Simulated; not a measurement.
**Al4TlZn: one candidate of a structure search**

The task: take a trial cell of Al4TlZn to zero force and stress.

Program: an electronic-structure code. Level of theory: DFT PBE, scalar-relativistic, plane waves, PAW. These are calculated values, not measurements.

## Step 1: The starting structure

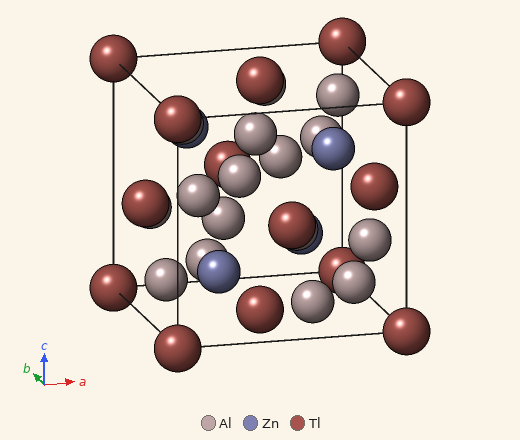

The starting structure, seen slightly off an axis (aluminium light grey, zinc blue, thallium brown). Atoms on the faces are drawn again on the opposite ones. The cell drawn here is the conventional one.

Structure file:

```xyz
6
Lattice="0.0000 3.9005 3.9005 3.9005 0.0000 3.9005 3.9005 3.9005 0.0000" Properties=species:S:1:pos:R:3 pbc="T T T"
Al    2.9258    4.8752    4.8752
Al    2.9258    2.9258    2.9258
Al    4.8752    2.9258    4.8752
Al    4.8752    4.8752    2.9258
Zn    5.8508    5.8508    5.8508
Tl    0.0000    0.0000    0.0000
```

The cell is invented: species swapped into a database cell of ZrTiW4 (F-43m, No. 216), with Tl on the Zr sites, Zn on the Ti sites and Al on the W sites. Its size is a rough estimate.

## Step 2: Probe: one point on a coarse mesh

input.yaml

```yaml
crystal:
  lattice:
    - [0.0, 3.90052415, 3.90052415]
    - [3.90052415, 0.0, 3.90052415]
    - [3.90052415, 3.90052415, 0.0]
  atoms:
    - { symbol: Al, position: [0.87483299, 0.37505567, 0.37505567] }
    - { symbol: Al, position: [0.37505567, 0.37505567, 0.37505567] }
    - { symbol: Al, position: [0.37505567, 0.87483299, 0.37505567] }
    - { symbol: Al, position: [0.37505567, 0.37505567, 0.87483299] }
    - { symbol: Zn, position: [0.75, 0.75, 0.75] }
    - { symbol: Tl, position: [0.0, 0.0, 0.0] }
basis:
  ecutwfc: 420
kpoints:
  mp_grid: { grid: [4, 4, 4] }
hamiltonian:
  xc: pbe
scf:
  occupations: { method: gaussian, width: 0.1 }
  lower_state_search: "off"
output:
  forces: true
  stress: true
  eigenvalues: true
```

On the command line:

```bash
$ dft run input.yaml --threads 1 --pin off --max-ram 2048MiB --backend cpu --events-out ev --progress --plain --runs-dir out
```

Log, cut to the lines that bear on the results:

```text
[...]
SCF converged after 7 iterations
Free energy (F): -16911.934218 eV
[...]
E sigma→0 (E₀):  -16911.928164 eV
Entropy (-TS):   -0.012108 eV (-2.018 meV/atom)
Fermi energy:    8.123644 eV
[...]
--- Forces (eV/Å), atoms counted from 1 ---
  atom   1  Al     0.03872332    -0.03872332    -0.03872332
  atom   2  Al     0.03872332     0.03872332     0.03872332
  atom   3  Al    -0.03872332     0.03872332    -0.03872332
  atom   4  Al    -0.03872332    -0.03872332     0.03872332
  atom   5  Zn    -0.00000000     0.00000000    -0.00000000
  atom   6  Tl     0.00000000     0.00000000     0.00000000
[...]
--- Stress (GPa, compression-positive) ---
        0.197102       0.000000      -0.000000
       -0.000000       0.197102       0.000000
       -0.000000       0.000000       0.197102
  P = ⅓ Tr σ = 0.1971 GPa (1.971 kbar)
--- Band table (eV; the first three rows and the last of 8) ---
  k-point 0: bands = ["-3.3127", "-3.3127", "-3.3111", "-3.3111", "-3.3111", "-2.2260", "1.1406", "1.1406", "1.1406", "1.1708", "1.1708", "3.5545", "4.3832", "5.7046", "5.7046", "5.7046", "6.0049", "6.0049", "6.0049", "7.2852", "8.5580", "8.5580", "8.5580", "8.6644", "8.6644"]
[...]
```

It took 2.2 s on 1 thread of Arm Neoverse V2, shared host; peak memory 0.33 GiB.

From the probe: pressure 0.2 GPa, largest force 0.07 eV/Å, gap on this mesh none (metal). The coarse relaxation is skipped.

## Step 3: Final relaxation

input.yaml: that of step 2 with these lines changed.

```diff
@@ -15,3 +15,3 @@
 kpoints:
-  mp_grid: { grid: [4, 4, 4] }
+  mp_grid: { grid: [8, 8, 8] }
 hamiltonian:
@@ -20,3 +20,2 @@
   occupations: { method: gaussian, width: 0.1 }
-  lower_state_search: "off"
 output:
@@ -25 +24,6 @@
   eigenvalues: true
+relax:
+  adjacent_minimum: "off"
+  f_tol: 0.01
+  max_steps: 80
+  cell: { stress_tol: 0.05 }
```

On the command line:

```bash
$ dft run input.yaml --threads 1 --pin off --max-ram 2048MiB --backend cpu --events-out ev --progress --plain --runs-dir out
```

Log, cut to the lines that bear on the results:

```text
Warning: RAYON_NUM_THREADS=1 ignored (pool sized by the plan → 1); use --threads N
[...]
Pseudopotentials: kind: paw
Pseudopotential: Al, paw, valence charge 3, recommended cutoff 420 eV (normal), Al.paw
Pseudopotential: Zn, paw, valence charge 12, recommended cutoff 420 eV (normal), Zn.paw
Pseudopotential: Tl, paw, valence charge 13, recommended cutoff 420 eV (normal), Tl.paw
Functional definition: PBE
[...]
Crystal: 6 atoms, lattice volume = 118.686 Å³
Basis set: ecut = 420 eV, 2277 PW (Γ), exchange–correlation on 80×80×80 points (8 copies of the dense FFT grid, shifted against one another)
Bands: 25, of which v1, the nominal top of the filled ones, is band 19 counted from 1 (18 counted from 0)
Symmetry: 24 space group operations
Space group: F-43m (ITA 216), of the structure as read, at distance tolerance 4.9e-5 Å
k-points: 29 of 512 (time reversal used)
[...]
[... band rows left out ...]
[...]
--- Relaxed structure (2 steps of the walk, 2 accepted, 1 SCFs on fresh bases) ---
  F+E_penalty+E_count = -16911.75457196 eV   max|allowed force component| = 5.775e-3 eV/Å   (the final SCF, on the basis selected at the relaxed cell)
  cell:  # Å, volume = 120.4035 Å³
    - [2.5476860164477963e-35, 3.9192503576690108, 3.9192503576690108]
    - [3.9192503576690108, 2.1910099741451035e-33, 3.9192503576690108]
    - [3.9192503576690108, 3.9192503576690108, 3.541283562862435e-33]
  atoms:
    - { symbol: Al, position: [0.873847005096869, 0.37538433163437707, 0.375384331634377] }
    - { symbol: Al, position: [0.37538433163437707, 0.37538433163437707, 0.37538433163437707] }
    - { symbol: Al, position: [0.37538433163437707, 0.873847005096869, 0.375384331634377] }
    - { symbol: Al, position: [0.37538433163437707, 0.37538433163437707, 0.873847005096869] }
    - { symbol: Zn, position: [0.7500000000000001, 0.7500000000000001, 0.7500000000000001] }
    - { symbol: Tl, position: [-9.265439983542629e-21, 9.265439983542632e-21, 9.265439983542635e-21] }
```

Run time: 25 s. Hardware: 1 thread of Arm Neoverse V2, shared host; peak memory 0.39 GiB.

The steps of the relaxation:

```
step  E - E(step 1) (eV/cell)  largest force component (eV/Å)  pressure (GPa)  volume (Å³)
   1                   0.0000                          0.0337            0.78       118.69
   2                  -0.0041                          0.0058            0.02       120.40
   3                  -0.0047                          0.0058            0.03       120.40
```

Step 1 is the start. Step 3 repeats the geometry before it on a plane-wave basis chosen anew for that cell, so its energy need not be comparable with the rows above.

Lengths and angles in the start's conventional setting:

|  | before | after | change |
| --- | --- | --- | --- |
| a (Å) | 7.801 | 7.839 | +0.5 % |
| b (Å) | 7.801 | 7.839 | +0.5 % |
| c (Å) | 7.801 | 7.839 | +0.5 % |
| volume (Å³/atom) | 19.78 | 20.07 | +1.4 % |
| shortest distance (Å) | 2.757 | 2.763 | +0.2 % |
| space group (0.01 Å) | F-43m | F-43m | same |

Forces and stress were held to the start's 24 operations: a distortion of lower symmetry was not tested.

## Step 4: What came out

| quantity | value |
| --- | --- |
| symmetry at the end (tolerance 0.05 Å) | space group F-43m (No. 216) |
| conventional cell | a = 7.839 Å, b = 7.839 Å, c = 7.839 Å, α = 90.00°, β = 90.00°, γ = 90.00° |
| volume | 20.07 Å³/atom |
| energy over the elements | +0.24 eV/atom |
| gap on the mesh | none (metal) |

What this shows: The space group F-43m (No. 216) is kept, and the volume per atom grows by 1.4 % from the first guess. With a positive formation energy it can't be a ground state. No finished test with a distortion of lower symmetry is shown, so the end may be a saddle point. The runs treat Tl without spin-orbit coupling.
